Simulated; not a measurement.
## The vacancy V_Li in LiLaO2 (P2_1/c) at charge +1

Aim: the structure, spin and electronic states of V_Li in LiLaO2 (P2_1/c) with charge +1. The model is a cell of 64 host atoms with 1 Li taken out.

Calculated with an electronic-structure code; plane-wave PAW DFT, PBEsol and r2SCAN; relaxation and single points of a defect supercell at fixed charge in a uniform background.

## 1. Set-up

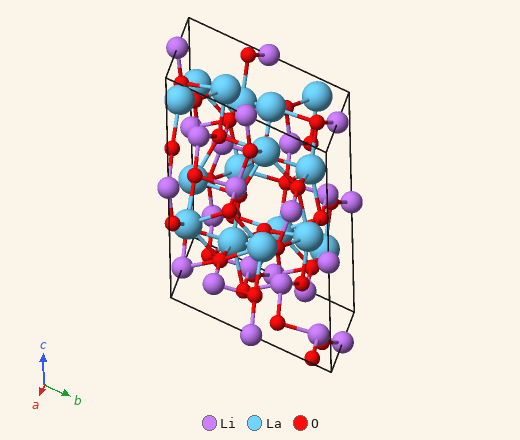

Start, viewed slightly off an axis; lithium purple, lanthanum blue, oxygen red. Bonds to atoms that aren't drawn are left out. Some periodic images of atoms are drawn too.

The cell holds 63 atoms: 15 Li, 16 La and 32 O. Its edges and angles: a = 10.981 Å, b = 9.563 Å, c = 10.981 Å, α = 111.2°, β = 111.8°, γ = 111.1°. It derives from LiLaO2 (space group P2_1/c). Nearest the centre at fractional (0.664, 0.676, 0.653): O51 at 1.91 Å, O55 at 1.99 Å, O43 at 2.13 Å, O39 at 2.13 Å, La31 at 2.75 Å, O56 at 2.87 Å, La27 at 2.95 Å, La26 at 3.09 Å. The cell carries charge +1.

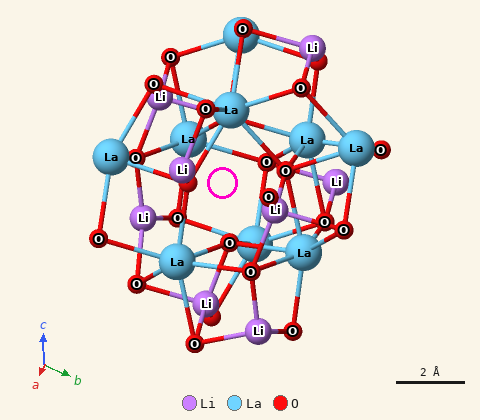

The atoms within 5 Å of the centre. A ring marks the centre wherever it is empty.

Known beforehand: the electronic dielectric constant, (4.50, 4.58, 4.51), and the static one, principal values (19.87, 20.07, 24.42), from a response run on this crystal (DFPT, PBEsol) at that run's own cell.

The cell's shortest repeat is 9.6 Å.

Spin is on, and the cell's moment is fixed at 2 μB.

## 2. Geometry, PBEsol

Each atom starts 0.05 Å or so off its site in a random direction. Forces are taken at one point at (¼, ¼, ¼). The cell holds 1 electron fewer than the neutral one, with a uniform background that keeps it neutral on the whole. The moment is locked at 2 μB to get this spin state; other moments, where tried, are runs of their own.

Contents of qp1_M2.relax/input.yaml:

```yaml
crystal:
  lattice:
    - [-7.10172383, 6.15869257, 5.67639954]
    - [4.55785073, -6.15869257, 5.72242795]
    - [7.10172383, 6.15869257, -5.67639954]
  atoms:
    - { symbol: Li, position: [0.33570452, 0.3238903, 0.34722589] }
    - { symbol: Li, position: [0.33570452, 0.8238903, 0.84722589] }
    - { symbol: Li, position: [0.83570452, 0.3238903, 0.84722589] }
    - { symbol: Li, position: [0.83570452, 0.8238903, 0.34722589] }
    - { symbol: Li, position: [0.02333559, 0.4261097, 0.26181421] }
    - { symbol: Li, position: [0.02333559, 0.9261097, 0.76181421] }
    - { symbol: Li, position: [0.52333559, 0.4261097, 0.76181421] }
    - { symbol: Li, position: [0.52333559, 0.9261097, 0.26181421] }
    - { symbol: Li, position: [0.16429548, 0.1761097, 0.65277411] }
    - { symbol: Li, position: [0.16429548, 0.6761097, 0.15277411] }
    - { symbol: Li, position: [0.66429548, 0.1761097, 0.15277411] }
    - { symbol: Li, position: [0.66429548, 0.6761097, 0.65277411] }
    - { symbol: Li, position: [0.47666441, 0.0738903, 0.73818579] }
    - { symbol: Li, position: [0.47666441, 0.5738903, 0.23818579] }
    - { symbol: Li, position: [0.97666441, 0.0738903, 0.23818579] }
    - { symbol: Li, position: [0.97666441, 0.5738903, 0.73818579] }
    - { symbol: La, position: [0.31346854, 0.49787746, 0.61403179] }
    - { symbol: La, position: [0.31346854, 0.99787746, 0.11403179] }
    - { symbol: La, position: [0.81346854, 0.49787746, 0.11403179] }
    - { symbol: La, position: [0.81346854, 0.99787746, 0.61403179] }
    - { symbol: La, position: [0.11615433, 0.25212254, 0.06559107] }
    - { symbol: La, position: [0.11615433, 0.75212254, 0.56559107] }
    - { symbol: La, position: [0.61615433, 0.25212254, 0.56559107] }
    - { symbol: La, position: [0.61615433, 0.75212254, 0.06559107] }
    - { symbol: La, position: [0.18653146, 0.00212254, 0.38596821] }
    - { symbol: La, position: [0.18653146, 0.50212254, 0.88596821] }
    - { symbol: La, position: [0.68653146, 0.00212254, 0.88596821] }
    - { symbol: La, position: [0.68653146, 0.50212254, 0.38596821] }
    - { symbol: La, position: [0.38384567, 0.24787746, 0.93440893] }
    - { symbol: La, position: [0.38384567, 0.74787746, 0.43440893] }
    - { symbol: La, position: [0.88384567, 0.24787746, 0.43440893] }
    - { symbol: La, position: [0.88384567, 0.74787746, 0.93440893] }
    - { symbol: O, position: [0.12729314, 0.05250471, 0.16469353] }
    - { symbol: O, position: [0.12729314, 0.55250471, 0.66469353] }
    - { symbol: O, position: [0.62729314, 0.05250471, 0.66469353] }
    - { symbol: O, position: [0.62729314, 0.55250471, 0.16469353] }
    - { symbol: O, position: [0.11218881, 0.19749529, 0.82478842] }
    - { symbol: O, position: [0.11218881, 0.69749529, 0.32478842] }
    - { symbol: O, position: [0.61218881, 0.19749529, 0.32478842] }
    - { symbol: O, position: [0.61218881, 0.69749529, 0.82478842] }
    - { symbol: O, position: [0.37270686, 0.44749529, 0.83530647] }
    - { symbol: O, position: [0.37270686, 0.94749529, 0.33530647] }
    - { symbol: O, position: [0.87270686, 0.44749529, 0.33530647] }
    - { symbol: O, position: [0.87270686, 0.94749529, 0.83530647] }
    - { symbol: O, position: [0.38781119, 0.30250471, 0.17521158] }
    - { symbol: O, position: [0.38781119, 0.80250471, 0.67521158] }
    - { symbol: O, position: [0.88781119, 0.30250471, 0.67521158] }
    - { symbol: O, position: [0.88781119, 0.80250471, 0.17521158] }
    - { symbol: O, position: [0.08328271, 0.18499896, 0.47130777] }
    - { symbol: O, position: [0.08328271, 0.68499896, 0.97130777] }
    - { symbol: O, position: [0.58328271, 0.18499896, 0.97130777] }
    - { symbol: O, position: [0.58328271, 0.68499896, 0.47130777] }
    - { symbol: O, position: [0.28630881, 0.06500104, 0.64828375] }
    - { symbol: O, position: [0.28630881, 0.56500104, 0.14828375] }
    - { symbol: O, position: [0.78630881, 0.06500104, 0.14828375] }
    - { symbol: O, position: [0.78630881, 0.56500104, 0.64828375] }
    - { symbol: O, position: [0.41671729, 0.31500104, 0.52869223] }
    - { symbol: O, position: [0.41671729, 0.81500104, 0.02869223] }
    - { symbol: O, position: [0.91671729, 0.31500104, 0.02869223] }
    - { symbol: O, position: [0.91671729, 0.81500104, 0.52869223] }
    - { symbol: O, position: [0.21369119, 0.43499896, 0.35171625] }
    - { symbol: O, position: [0.21369119, 0.93499896, 0.85171625] }
    - { symbol: O, position: [0.71369119, 0.43499896, 0.85171625] }
    - { symbol: O, position: [0.71369119, 0.93499896, 0.35171625] }
  supercell: [1, 1, 1]
  defects: [{ vacancy: 11 }]
total_charge: 1
basis:
  ecutwfc: 420
  xc_grid: 2
hamiltonian:
  xc: pbesol
kpoints:
  mp_grid: { grid: [1, 1, 1], shift: [0.25, 0.25, 0.25] }
magnetization:
  spin_polarized: true
  initial_magnetization: 2
  spin_locking: { lock_magnetization: hard }
scf:
  occupations: { method: fixed }
  max_iter: 100
output:
  forces: true
  charged_corrections:
    epsilon: [4.5, 4.58, 4.51]
    static_epsilon: [[20.94, 0.0, 1.74], [0.0, 19.87, 0.0], [1.74, 0.0, 23.55]]
relax:
  f_tol: 0.02
  max_steps: 80
  random_displacement: { amplitude: 0.05, seed: 2521 }
checkpoint:
  write: "../qp1_M2.relax.run"
  compress: false
  write_wavefunctions: true
  write_every: 100000
```

On the command line:

```sh
$ dft run input.yaml --threads 4 --pin off --max-ram 7536MiB --backend cpu --events-out ev --progress --plain --runs-dir out
```

Numbers of over 12 decimals in the logs are rounded to 6 here.

What it wrote:

```text
[... repeated set-up lines and file paths are left out, and long positions are rounded to six places ...]
Engine: dft, aarch64-unknown-linux-gnu
Pseudopotentials: kind: paw
Pseudopotential: Li, paw, valence charge 3, recommended cutoff 420 eV (normal), Li.paw
Pseudopotential: La, paw, valence charge 11, recommended cutoff 420 eV (normal), La.paw
Pseudopotential: O, paw, valence charge 6, recommended cutoff 420 eV (normal), O.paw
Functional definition: PBEsol
  exchange = pbesol_x
  correlation = pbesol_c
Crystal: 63 atoms, lattice volume = 819.245 Å³
Basis set: ecut = 420 eV, 16015 PW (Γ), exchange–correlation on 150×128×150 points (8 copies of the dense FFT grid, shifted against one another)
Bands: 270, of which v1, the nominal top of the filled ones, is band 206 counted from 1 (205 counted from 0)
Symmetry: 1 space group operations
k-points: 1
Non-local potential: Li, projectors of the file, l = 0: 3, l = 1: 2, l = 2: 1
Non-local potential: La, projectors of the file, l = 0: 3, l = 1: 2, l = 2: 2, l = 3: 3
Non-local potential: O, projectors of the file, l = 0: 2, l = 1: 2, l = 2: 1
PAW form: soft (Blöchl's): semilocal exchange-correlation on the pseudo side does not see the compensation charge
PAW frozen core: La, regenerated for the run's functional, and the local potential with it (the file was generated under x = pbe(κ = 0.804, μ = 0.219515), c = pbe(β = 0.066725))
PAW frozen core: O, regenerated for the run's functional, and the local potential with it (the file was generated under x = pbe(κ = 0.804, μ = 0.219515), c = pbe(β = 0.066725))
PAW one-centre angular grid: Li, 110 points (default); XC on 64 Gauss nodes
PAW one-centre angular grid: La, 590 points (default); XC on 64 Gauss nodes
PAW one-centre angular grid: O, 110 points (default); XC on 64 Gauss nodes
Initial density: superposition of atomic densities (chi_scale 0.1, normalization cell, long waves kept (reshape's long-wave potential 0.10 eV rms))
Starting moments: Σ|m| = 2 μB on 63 of 63 sites
Initial wavefunctions: pseudopotential atomic-orbital guess
Functional: x = pbesol(κ = 0.804, μ = 0.123457), c = pbesol(β = 0.046)
SCF iter   1: F=—  HF=-119685.461267 eV  |F-HF|=—  |Δ(HF+E_count)|=         —  Δρ=4.33e-2 (↑3.13e-2 ↓4.33e-2)  dr2=5.45e1  dr2_m=1.19e0  M=2.000 μB ∫|m|=2.081 μB  β_m=0.30  ethr=3.10e-3  ⟨swp⟩=5.0  Hψ=1854  notcnv=0  defer=90
preconditioner: auto → Resta (q_TF=auto, 2.433 Å⁻¹)  ε∞=5.9  [insulator: Δε(μ)=0.105 eV  Ē_g=10.969 eV  n_scr=198 (ndim 8)  ℏωp=24.3 eV  f_vac=0.000  ε∞_Penn≈5.9]
spin=Collinear: Resta preconditioning applied to the charge; magnetization (m = ρ↑ − ρ↓) channel mixes plain (no charge-response kernel on spin).
SCF iter   2: F=—  HF=-119679.464856 eV  |F-HF|=—  |Δ(HF+E_count)|=    6.00e0  Δρ=2.41e-2 (↑1.63e-2 ↓2.41e-2)  dr2=1.57e1  dr2_m=4.21e-1  M=2.000 μB ∫|m|=2.081 μB  β_m=0.33  ethr=3.10e-3  ⟨swp⟩=3.5  Hψ=937  notcnv=0  defer=124
SCF iter   3: F=—  HF=-119677.962207 eV  |F-HF|=—  |Δ(HF+E_count)|=    1.50e0  Δρ=1.92e-2 (↑1.11e-2 ↓1.92e-2)  dr2=9.56e0  dr2_m=4.05e-1  M=2.000 μB ∫|m|=2.060 μB  β_m=0.36  ethr=3.10e-3  ⟨swp⟩=3.5  Hψ=694  notcnv=0  defer=121
SCF iter   4: F=—  HF=-119677.587604 eV  |F-HF|=—  |Δ(HF+E_count)|=   3.75e-1  Δρ=1.28e-2 (↑6.73e-3 ↓1.28e-2)  dr2=3.82e0  dr2_m=1.88e-1  M=2.000 μB ∫|m|=2.136 μB  β_m=0.42  ethr=2.32e-3  ⟨swp⟩=3.0  Hψ=551  notcnv=0  defer=123
SCF iter   5: F=—  HF=-119677.330902 eV  |F-HF|=—  |Δ(HF+E_count)|=   2.57e-1  Δρ=1.14e-2 (↑3.66e-3 ↓1.14e-2)  dr2=2.22e0  dr2_m=1.84e-1  M=2.000 μB ∫|m|=2.204 μB  β_m=0.38  ethr=9.27e-4  ⟨swp⟩=3.0  Hψ=703  notcnv=0  defer=124
SCF iter   6: F=—  HF=-119677.245879 eV  |F-HF|=—  |Δ(HF+E_count)|=   8.50e-2  Δρ=5.26e-3 (↑2.14e-3 ↓5.26e-3)  dr2=3.80e-1  dr2_m=5.40e-2  M=2.000 μB ∫|m|=2.202 μB  β_m=0.43  ethr=5.38e-4  ⟨swp⟩=2.5  Hψ=469  notcnv=0  defer=124
SCF iter   7: F=—  HF=-119677.263999 eV  |F-HF|=—  |Δ(HF+E_count)|=   1.81e-2  Δρ=3.56e-3 (↑1.52e-3 ↓3.56e-3)  dr2=1.95e-1  dr2_m=2.19e-2  M=2.000 μB ∫|m|=2.212 μB  β_m=0.44  ethr=9.22e-5  ⟨swp⟩=2.5  Hψ=512  notcnv=0  defer=124
SCF iter   8: F=—  HF=-119677.274018 eV  |F-HF|=—  |Δ(HF+E_count)|=   1.00e-2  Δρ=3.54e-3 (↑7.87e-4 ↓3.54e-3)  dr2=1.42e-1  dr2_m=2.27e-2  M=2.000 μB ∫|m|=2.232 μB  β_m=0.44  ethr=4.73e-5  ⟨swp⟩=2.5  Hψ=610  notcnv=0  defer=124
SCF iter   9: F=—  HF=-119677.274709 eV  |F-HF|=—  |Δ(HF+E_count)|=   6.91e-4  Δρ=1.31e-3 (↑4.60e-4 ↓1.31e-3)  dr2=2.63e-2  dr2_m=2.74e-3  M=2.000 μB ∫|m|=2.230 μB  β_m=0.43  ethr=3.44e-5  ⟨swp⟩=2.5  Hψ=429  notcnv=0  defer=124
SCF iter  10: F=—  HF=-119677.275595 eV  |F-HF|=—  |Δ(HF+E_count)|=   8.86e-4  Δρ=8.65e-4 (↑3.03e-4 ↓8.65e-4)  dr2=1.06e-2  dr2_m=1.32e-3  M=2.000 μB ∫|m|=2.232 μB  β_m=0.41  ethr=6.39e-6  ⟨swp⟩=2.5  Hψ=619  notcnv=0  defer=124
SCF iter  11: F=—  HF=-119677.275788 eV  |F-HF|=—  |Δ(HF+E_count)|=   1.93e-4  Δρ=4.64e-4 (↑2.04e-4 ↓4.64e-4)  dr2=3.31e-3  dr2_m=4.47e-4  M=2.000 μB ∫|m|=2.233 μB  β_m=0.46  ethr=2.58e-6  ⟨swp⟩=2.0  Hψ=467  notcnv=0  defer=124
SCF iter  12: F=—  HF=-119677.276110 eV  |F-HF|=—  |Δ(HF+E_count)|=   3.22e-4  Δρ=2.51e-4 (↑1.04e-4 ↓2.51e-4)  dr2=8.02e-4  dr2_m=7.63e-5  M=2.000 μB ∫|m|=2.234 μB  β_m=0.44  ethr=8.03e-7  ⟨swp⟩=2.0  Hψ=546  notcnv=0  defer=124
[...]
relax step   2: F+E_penalty+E_count = -119678.09072651 eV  Δ(F+E_penalty+E_count) = -8.145e-1 eV  max|allowed force component| = 9.371e-1 eV/Å  Δτ_max = 0.1949 Å  (12 SCF iters, dr2 threshold 1.00e-4 eV, accepted)
relax step   3: F+E_penalty+E_count = -119678.47108948 eV  Δ(F+E_penalty+E_count) = -3.804e-1 eV  max|allowed force component| = 1.626e-1 eV/Å  Δτ_max = 0.1089 Å  (10 SCF iters, dr2 threshold 5.49e-5 eV, accepted)
relax step   4: F+E_penalty+E_count = -119678.48777147 eV  Δ(F+E_penalty+E_count) = -1.668e-2 eV  max|allowed force component| = 4.890e-2 eV/Å  Δτ_max = 0.0152 Å  (10 SCF iters, dr2 threshold 1.65e-6 eV, accepted)
relax step   5: F+E_penalty+E_count = -119678.49199892 eV  Δ(F+E_penalty+E_count) = -4.227e-3 eV  max|allowed force component| = 4.325e-2 eV/Å  Δτ_max = 0.0532 Å  (12 SCF iters, accepted)
relax step   6: F+E_penalty+E_count = -119678.49545288 eV  Δ(F+E_penalty+E_count) = -3.454e-3 eV  max|allowed force component| = 2.521e-2 eV/Å  Δτ_max = 0.0306 Å  (12 SCF iters, accepted)
[...]
relax step   7: F+E_penalty+E_count = -119678.49638255 eV  Δ(F+E_penalty+E_count) = -9.297e-4 eV  max|allowed force component| = 1.808e-2 eV/Å  Δτ_max = 0.0149 Å  (11 SCF iters, accepted)
NSCF: frozen V_eff on 1 k-points
the band table was solved once a step of the walk had ended and its energy, with any forces and stress, was formed, with the checks that follow a solve (2817 applications of the Hamiltonian). They found nothing against the state; [...]
SCF converged after 11 iterations
Stability checked in part: among states of this total moment the steps that led to this state did not find it unstable. No probe was made; neither looks for a lower state of another moment (fixed_total_moment; see scf.lower_state_search)
Magnetization: 2.0000 μB (207.0000 up, 205.0000 down)
Absolute magnetization: 2.2507 μB (∫|ρ↑−ρ↓|, with the PAW one-centre terms)
Spin contamination: 0.0027 ħ² per cell (⟨S²⟩ above its minimum at these occupations)
Per-site moments (μB) at R_I (Å): [(-0.000472431, 0.787929), (-0.000373923, 0.786727), (-0.000561409, 0.786690), [... 60 left out ...]
Free energy (F): -119678.496383 eV
Harris-Foulkes:  -119678.496383 eV  (|F-HF|=2.91e-10)
Internal energy: -119678.496383 eV  (E = F + TS)
E sigma→0 (E₀):  -119678.496383 eV
Fermi energy:    8.337532 (↑ 8.334330, ↓ 8.337532) eV
--- Per-component energies (eV) ---
  E_band       = -1259.735428
  E_kinetic    = 9025.318558
  E_local      = -16201.153354  (includes V_loc(G=0)·N_el)
  E_nonlocal   = 2615.773380
  E_hartree    = 5629.579990
  E_xc         = -4735.457827
  E_vxc        = -5595.418630  (∫ρ·V_xc dr)
  E_paw        = -90432.390568  (= ΣΔE_a)
  E_vpaw       = -2363.492689  (= ΣTr[D̂ρ^β])
  E_aug_tail   = 0.077128  (compensation charges beyond the density's cutoff)
  E_ewald      = -25584.085054
  E_core_change = 3.841364  (= ΣΔE_core)
  E_smearing   = -0.000000  (= −TS)
  E_closure    = 0.000000  (closes the sum)
  E_deformation_potential = 20.422323  (in the stress; not in F)
  Σ components = -119678.496383   (vs F -119678.496383, Δ=0.00e0)
--- Forces (eV/Å), atoms counted from 1 ---
  atom   1  Li     0.00189856     0.00067495     0.00844270
  atom   2  Li     0.00208506     0.00307534    -0.00429741
  [... 16 atoms left out ...]
  atom  19  La    -0.00108477     0.00332107     0.00085119
  [... 6 atoms left out ...]
  atom  26  La     0.00202357    -0.00134357    -0.00693183
  atom  27  La    -0.00852180    -0.00028977     0.00337648
  [... 3 atoms left out ...]
  atom  31  La    -0.00241214    -0.00660444    -0.00618134
  [... 7 atoms left out ...]
  atom  39  O      0.00024206    -0.00373010     0.00851096
  [... 3 atoms left out ...]
  atom  43  O      0.00014008    -0.00560331    -0.00733242
  [... 7 atoms left out ...]
  atom  51  O      0.00422539     0.00253270     0.00172271
  [... 3 atoms left out ...]
  atom  55  O      0.00648111    -0.01194640    -0.00499700
  atom  56  O      0.00009032    -0.00049882     0.00087312
  [... 7 atoms left out ...]
  max |Σ_I F_I| component: 1.36e-5 eV/Å
--- Charged-cell corrections in eV (Makov–Payne, q = +1.000 e, ε = [[20.940, 0.000, 1.740], [0.000, 19.870, 0.000], [1.740, 0.000, 23.550]]) ---
  F (periodic)     = -119678.496383  (uncorrected; the corrections below are reported, never added to it)
  E_corr1          = +0.103348  (monopole, q²α_M/2ε̄L, of the cell on which ε is isotropic)
  F Makov-Payne    = -119678.393034  (F + E_corr1; no measured alignment; for a localised charge, not one spread in a band: unchecked)
  no potential alignment in this run, which stands beside a crystal: run the host's input off dft write-host-input, and read the two finished runs by dft place-levels (neither reads a slab, a wire or a sheet, whose cell leaves a vacuum)
--- Band table (eV) ---
  k-point 0 ↑: bands = ["-34.0982", "-34.0967", "-34.0943", "-34.0656", [... 262 left out ...] "13.9423", "13.9520", "13.9610", "13.9682"]
  k-point 0 ↓: bands = ["-34.0997", "-34.0978", "-34.0958", "-34.0668", [... 262 left out ...] "13.9460", "13.9550", "13.9638", "13.9713"]
--- Relaxed structure (7 steps of the walk, 7 accepted, 0 SCFs on fresh bases) ---
  F+E_penalty+E_count = -119678.49638255 eV   max|allowed force component| = 1.808e-2 eV/Å
  atoms:
    - { symbol: Li, position: [0.334508, 0.320622, 0.347851] }
    - { symbol: Li, position: [0.340198, 0.826465, 0.849136] }
    [... 16 atoms left out ...]
    - { symbol: La, position: [0.812430, 0.995305, 0.614877] }
    [... 6 atoms left out ...]
    - { symbol: La, position: [0.687457, 0.000112, 0.884036] }
    - { symbol: La, position: [0.685508, 0.510343, 0.398211] }
    [... 3 atoms left out ...]
    - { symbol: La, position: [0.865419, 0.739005, 0.909526] }
    [... 7 atoms left out ...]
    - { symbol: O, position: [0.610824, 0.704531, 0.838861] }
    [... 3 atoms left out ...]
    - { symbol: O, position: [0.882540, 0.961872, 0.844040] }
    [... 7 atoms left out ...]
    - { symbol: O, position: [0.582905, 0.694343, 0.454845] }
    [... 3 atoms left out ...]
    - { symbol: O, position: [0.800038, 0.554047, 0.647593] }
    - { symbol: O, position: [0.412833, 0.307479, 0.527567] }
    [... 7 atoms left out ...]
```

It took 4 min on 4 threads of Arm Neoverse V1, shared host; peak memory 2.6 GiB; 16 min of CPU time.

Step by step:

| step | energy less that of the first step (eV) | largest force component (eV/Å) |
| --- | --- | --- |
| 1 | 0.0000 | 1.5708 |
| 2 | -0.8145 | 0.9371 |
| 3 | -1.1949 | 0.1626 |
| 4 | -1.2116 | 0.0489 |
| 5 | -1.2158 | 0.0432 |
| 6 | -1.2193 | 0.0252 |
| 7 | -1.2202 | 0.0181 |

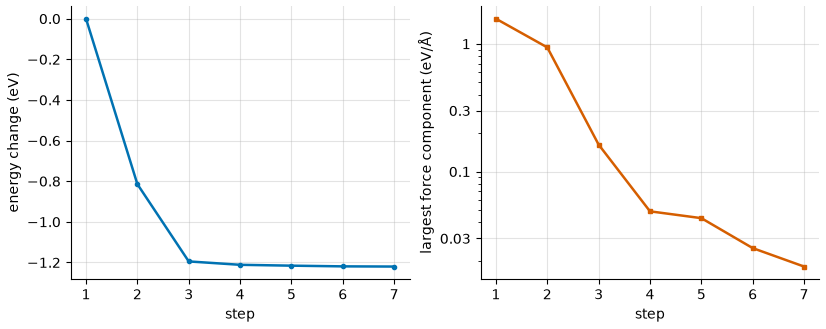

Energy and largest force along the relaxation.

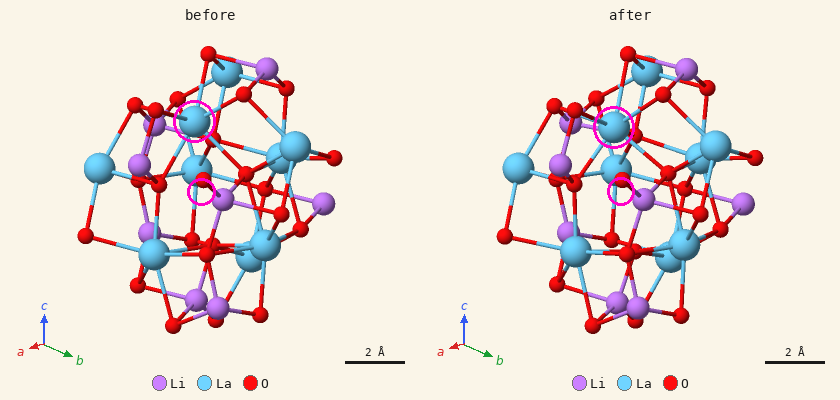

Before and after: the atoms that start within 5 Å of the centre. La31, which moves most, is ringed if it is among them. A ring with no atom in it marks the empty centre.

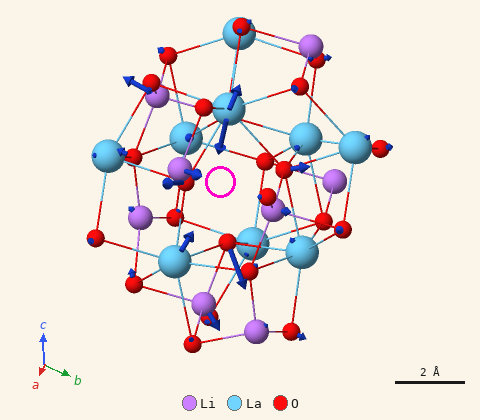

Displacements in the relaxation from the typed sites near the centre, exaggerated, the mean shift taken out; the longest in the cell stands for 0.23 Å. A ring marks the centre wherever it is empty.

The atoms that moved most (Å, from the sites as typed, ahead of the random displacement, the mean shift of all atoms taken out):

| atom | dx | dy | dz | length |
| --- | --- | --- | --- | --- |
| La31 | -0.084 | -0.214 | -0.015 | 0.231 |
| O51 | -0.069 | -0.163 | 0.144 | 0.228 |
| O55 | -0.150 | 0.146 | 0.018 | 0.210 |
| Li7 | -0.024 | 0.029 | -0.158 | 0.162 |
| O39 | 0.144 | 0.033 | -0.048 | 0.155 |
| Li15 | -0.010 | 0.061 | 0.134 | 0.147 |
| La27 | 0.134 | 0.016 | -0.029 | 0.138 |
| Li13 | -0.024 | -0.062 | 0.089 | 0.112 |

The largest force component ends at 0.0181 eV/Å, within the tolerance of 0.02 eV/Å. The energy fell by 1.22 eV, counted from the randomly displaced start.

The atoms nearest to the centre after the run:

| atom | distance (Å) |
| --- | --- |
| O51 | 2.121 |
| O55 | 2.204 |
| O43 | 2.239 |
| O39 | 2.280 |
| La31 | 2.527 |
| La27 | 2.814 |
| O56 | 2.933 |
| La26 | 3.060 |

(Continued in part 2 of 2.)

[Logs are printed without paths, hosts, clocks, repeated set-up lines and the standing remarks that a program may print on its own settings, such as how far it seeks lower states.]

[Hosts, paths, dates, database ids (printed as entryN), source tags and the programs' standing remarks are cut or masked in the printed files.]

[A defect's name tells the site on which it was built; relaxed atoms can leave that site.]

[For some hosts the program warned that the k-mesh of the response run may be too coarse for force constants and the static dielectric constant; such warnings are not shown here.]
